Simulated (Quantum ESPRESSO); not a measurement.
# Collinear magnetic orders of Mn3AgN with Quantum ESPRESSO

A self-consistent run ends on one state, which hangs on the start. Several orders of Mn3AgN are started in Quantum ESPRESSO and their energies compared.

Method: PBE; plane waves with GBRV 1.5 PBE potentials, no spin-orbit coupling, in Quantum ESPRESSO 7.5.

## Step 1: The starting structure

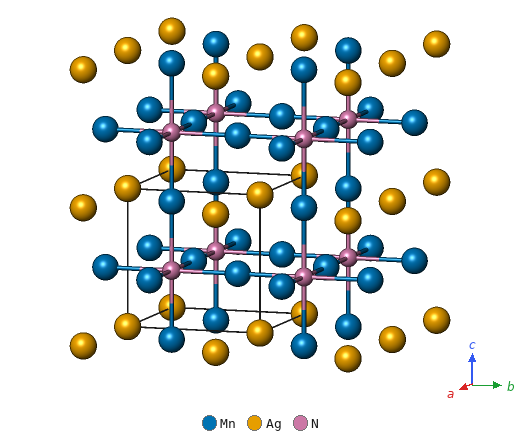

The cell as given, slightly off an axis (manganese blue, silver orange, nitrogen pink). 2×2×2 cells are drawn. Some periodic images of atoms are drawn too.

The cell comes from the Crystallography Open Database.

## Step 2: Start 1: ferro +++

The signs are those of the starting moments on the seeded atoms, the atoms that are given a moment.

pw.in reads:

```
&CONTROL
  calculation = 'scf'
  prefix = 'pwscf'
  outdir = './tmp'
  pseudo_dir = './pseudo'
  disk_io = 'nowf'
/
&SYSTEM
  ibrav = 0
  celldm(1) = 8
  nat = 5
  ntyp = 3
  ecutwfc = 40
  ecutrho = 280
  nbnd = 50
  occupations = 'smearing'
  smearing = 'fd'
  degauss = 0.00367493
  nspin = 2
  starting_magnetization(1) = 0.2333
  starting_magnetization(2) = 0
  starting_magnetization(3) = 0
/
&ELECTRONS
  conv_thr = 1d-08
  electron_maxstep = 150
  mixing_beta = 0.3
/
ATOMIC_SPECIES
Mn     54.9380 mn_pbe_v1.5.uspp.F.UPF
Ag    107.8682 ag_pbe_v1.4.uspp.F.UPF
N      14.0070 n_pbe_v1.2.uspp.F.UPF
CELL_PARAMETERS alat
   0.9494692697417    0.0000000000000    0.0000000000000
   0.0000000000000    0.9494692697417    0.0000000000000
   0.0000000000000    0.0000000000000    0.9494692697417
ATOMIC_POSITIONS crystal
Mn      0.0000000000    0.5000000000    0.5000000000
Mn      0.5000000000    0.0000000000    0.5000000000
Mn      0.5000000000    0.5000000000    0.0000000000
Ag      0.0000000000    0.0000000000    0.0000000000
N       0.5000000000    0.5000000000    0.5000000000
K_POINTS automatic
8 8 8 0 0 0
```

Started as:

```
OMP_NUM_THREADS=1 mpirun -n 2 pw.x -nk 2 -in pw.in > pw.out
```

Output:

```text
Program PWSCF v.7.5 starts

     Message from routine setup:
     using ibrav=0 with symmetry is DISCOURAGED, use correct ibrav instead

     K-points division:     npool     =       2
     Subspace diagonalization in iterative solution of the eigenvalue problem:

     G-vector sticks info
     --------------------
     sticks:   dense  smooth     PW     G-vecs:    dense   smooth      PW
     Sum        1289     741    225                34697    14939    2553

     Using Slab Decomposition

     bravais-lattice index     =            0
     lattice parameter (alat)  =       8.0000  a.u.
     unit-cell volume          =     438.2407 (a.u.)^3
     number of atoms/cell      =            5
     number of atomic types    =            3
     number of electrons       =        69.00
     number of Kohn-Sham states=           50
     kinetic-energy cutoff     =      40.0000  Ry
     charge density cutoff     =     280.0000  Ry
     scf convergence threshold =      1.0E-08
     mixing beta               =       0.3000
     number of iterations used =            8  plain     mixing
     Exchange-correlation= SLA  PW   PBE  PBE
                           (   1   4   3   4   0   0   0)

     celldm(1)=   8.000000  celldm(2)=   0.000000  celldm(3)=   0.000000
     celldm(4)=   0.000000  celldm(5)=   0.000000  celldm(6)=   0.000000

     crystal axes: (cart. coord. in units of alat)
               a(1) = (   0.949469   0.000000   0.000000 )
               a(2) = (   0.000000   0.949469   0.000000 )
               a(3) = (   0.000000   0.000000   0.949469 )

     reciprocal axes: (cart. coord. in units 2 pi/alat)
               b(1) = (  1.053220  0.000000  0.000000 )
               b(2) = (  0.000000  1.053220  0.000000 )
               b(3) = (  0.000000  0.000000  1.053220 )

     PseudoPot. # 1 for Mn read from file:
     mn_pbe_v1.5.uspp.F.UPF
     Pseudo is Ultrasoft + core correction, Zval = 15.0
     Generated by new atomic code, or converted to UPF format
     Using radial grid of  859 points,  6 beta functions with:
                l(1) =   0
                l(2) =   0
                l(3) =   1
                l(4) =   1
                l(5) =   2
                l(6) =   2
     Q(r) pseudized with  8 coefficients,  rinner =    0.950   0.950   0.950
                                                       0.950   0.950

     PseudoPot. # 2 for Ag read from file:
     ag_pbe_v1.4.uspp.F.UPF
     Pseudo is Ultrasoft + core correction, Zval = 19.0
     Generated by new atomic code, or converted to UPF format
     Using radial grid of  887 points,  6 beta functions with:
                l(1) =   0
                l(2) =   0
                l(3) =   1
                l(4) =   1
                l(5) =   2
                l(6) =   2
     Q(r) pseudized with  6 coefficients,  rinner =    1.300   1.300   1.300
                                                       1.300   1.300

     PseudoPot. # 3 for N  read from file:
     n_pbe_v1.2.uspp.F.UPF
     Pseudo is Ultrasoft + core correction, Zval =  5.0
     Generated by new atomic code, or converted to UPF format
     Using radial grid of  729 points,  4 beta functions with:
                l(1) =   0
                l(2) =   0
                l(3) =   1
                l(4) =   1
     Q(r) pseudized with  8 coefficients,  rinner =    0.900   0.900   0.900

     atomic species   valence    mass     pseudopotential
     Mn               15.00    54.93800     Mn( 1.00)
     Ag               19.00   107.86820     Ag( 1.00)
     N                 5.00    14.00700     N ( 1.00)

     Starting magnetic structure
     atomic species   magnetization
     Mn              0.233
     Ag              0.000
     N               0.000

     48 Sym. Ops., with inversion, found

   Cartesian axes

     site n.     atom                  positions (alat units)
         1        Mn     tau(   1) = (   0.0000000   0.4747346   0.4747346  )
         2        Mn     tau(   2) = (   0.4747346   0.0000000   0.4747346  )
         3        Mn     tau(   3) = (   0.4747346   0.4747346   0.0000000  )
         4        Ag     tau(   4) = (   0.0000000   0.0000000   0.0000000  )
         5        N      tau(   5) = (   0.4747346   0.4747346   0.4747346  )

     number of k points=    35  Fermi-Dirac smearing, width (Ry)=  0.0037
                       cart. coord. in units 2pi/alat
        k(    1) = (   0.0000000   0.0000000   0.0000000), wk =   0.0019531
        k(    2) = (   0.0000000   0.0000000   0.1316525), wk =   0.0117188
        k(    3) = (   0.0000000   0.0000000   0.2633050), wk =   0.0117188
        k(    4) = (   0.0000000   0.0000000   0.3949575), wk =   0.0117188
        k(    5) = (   0.0000000   0.0000000  -0.5266100), wk =   0.0058594
        [... 30 further k-points ...]

     Dense  grid:    34697 G-vectors     FFT dimensions: (  45,  45,  45)

     Smooth grid:    14939 G-vectors     FFT dimensions: (  32,  32,  32)

     Check: negative core charge=   -0.000053
     Generating pointlists ...
     new r_m :   0.1958 (alat units)  1.5666 (a.u.) for type    1
     new r_m :   0.2769 (alat units)  2.2155 (a.u.) for type    2
     new r_m :   0.1958 (alat units)  1.5666 (a.u.) for type    3

     Initial potential from superposition of free atoms

     starting charge      66.9997, renormalised to      69.0000
     Starting wfcs are   56 randomized atomic wfcs

     Self-consistent Calculation

     iteration #  1     ecut=    40.00 Ry     beta= 0.30
     Davidson diagonalization with overlap
     ethr =  1.00E-02,  avg # of iterations =  2.6

     total energy              =    -947.52554759 Ry
     estimated scf accuracy    <       7.21411664 Ry

     total magnetization       =     8.77 Bohr mag/cell
     absolute magnetization    =     8.86 Bohr mag/cell

     iteration #  2     ecut=    40.00 Ry     beta= 0.30
     Davidson diagonalization with overlap
     ethr =  1.00E-02,  avg # of iterations =  2.0

     total energy              =    -949.20917800 Ry
     estimated scf accuracy    <       1.24490469 Ry

     total magnetization       =     8.99 Bohr mag/cell
     absolute magnetization    =     9.55 Bohr mag/cell

     iteration #  3     ecut=    40.00 Ry     beta= 0.30
     Davidson diagonalization with overlap
     ethr =  1.80E-03,  avg # of iterations =  2.1

     total energy              =    -949.39828564 Ry
     estimated scf accuracy    <       0.04314258 Ry

     total magnetization       =     9.75 Bohr mag/cell
     absolute magnetization    =    10.19 Bohr mag/cell

     [... further iterations left out ...]

     iteration # 10     ecut=    40.00 Ry     beta= 0.30
     Davidson diagonalization with overlap
     ethr =  1.75E-08,  avg # of iterations =  2.1

     total energy              =    -949.41506675 Ry
     estimated scf accuracy    <       0.00000110 Ry

     total magnetization       =    10.00 Bohr mag/cell
     absolute magnetization    =    10.65 Bohr mag/cell

     iteration # 11     ecut=    40.00 Ry     beta= 0.30
     Davidson diagonalization with overlap
     ethr =  1.60E-09,  avg # of iterations =  2.1

     total energy              =    -949.41506709 Ry
     estimated scf accuracy    <       0.00000006 Ry

     total magnetization       =    10.00 Bohr mag/cell
     absolute magnetization    =    10.65 Bohr mag/cell

     iteration # 12     ecut=    40.00 Ry     beta= 0.30
     Davidson diagonalization with overlap
     ethr =  8.23E-11,  avg # of iterations =  2.2

     total energy              =    -949.41506715 Ry
     estimated scf accuracy    <       0.00000005 Ry

     total magnetization       =    10.00 Bohr mag/cell
     absolute magnetization    =    10.65 Bohr mag/cell

     iteration # 13     ecut=    40.00 Ry     beta= 0.30
     Davidson diagonalization with overlap
     ethr =  6.92E-11,  avg # of iterations =  1.9

     Magnetic moment per site  (integrated on atomic sphere of radius R)
     atom   1 (R=0.196)  charge= 12.1545  magn=  2.9439
     atom   2 (R=0.196)  charge= 12.1545  magn=  2.9439
     atom   3 (R=0.196)  charge= 12.1545  magn=  2.9439
     atom   4 (R=0.277)  charge= 17.6532  magn=  0.0576
     atom   5 (R=0.196)  charge=  4.3997  magn= -0.0817

     End of self-consistent calculation

     [... lines left out ...]
     the Fermi energy is    15.7126 ev

!    total energy              =    -949.41506721 Ry
     estimated scf accuracy    <          2.8E-09 Ry
     smearing contrib. (-TS)   =      -0.00135576 Ry
     internal energy E=F+TS    =    -949.41371145 Ry

     The total energy is F=E-TS. E is the sum of the following terms:
     one-electron contribution =    -425.21055497 Ry
     hartree contribution      =     246.83113577 Ry
     xc contribution           =    -114.29556952 Ry
     ewald contribution        =    -656.73872272 Ry

     total magnetization       =    10.00 Bohr mag/cell
     absolute magnetization    =    10.65 Bohr mag/cell

     convergence has been achieved in  13 iterations

=------------------------------------------------------------------------------=
   JOB DONE.
=------------------------------------------------------------------------------=
```

The job ended after 49 s (2 MPI ranks of Arm Neoverse V2, shared host; peak memory 0.37 GiB; 98 s of CPU time).

Spin moment in the atom's sphere by atom:

```csv
atom,spin moment in the atom's sphere (μB)
Mn1,2.94
Mn2,2.94
Mn3,2.94
Ag4,0.06
N5,-0.08
```

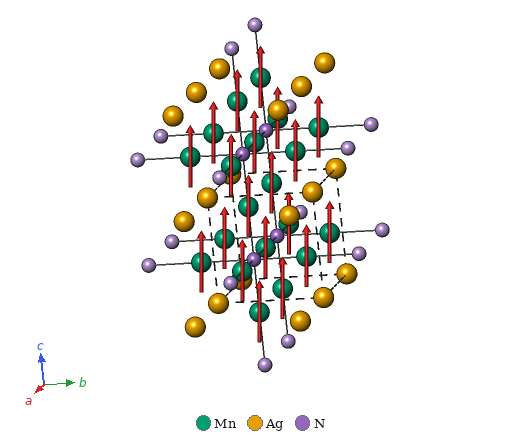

Spin moment in the atom's sphere as arrows, the longest 2.94 μB. Up and down stand for the sign. Arrows give size and sign along the axis of quantisation, drawn up and down the page. 2×1×2 cells are drawn. Some periodic images of atoms are drawn too.

Numbers from this step:

```yaml
smearing_term_ts: 0.01845 eV
magnetization: 9.999 μB
absolute_magnetization: 10.65 μB
final_state: ferromagnetic
```

(Part 1 of 2 ends here.)

[Logs and program files are shortened in this print: banners, set-up blocks, solver, clock and traceback lines can be left out without a mark of their own.]

[Logs are printed without paths, hosts, clocks, repeated set-up lines and the standing remarks that a program may print on its own settings, such as how far it seeks lower states.]

[Hosts, paths, dates, database ids (printed as entryN), source tags and the programs' standing remarks are cut or masked in the printed files.]

[Where a cell is said to come from a database of computed structures, the database is the Materials Project.]
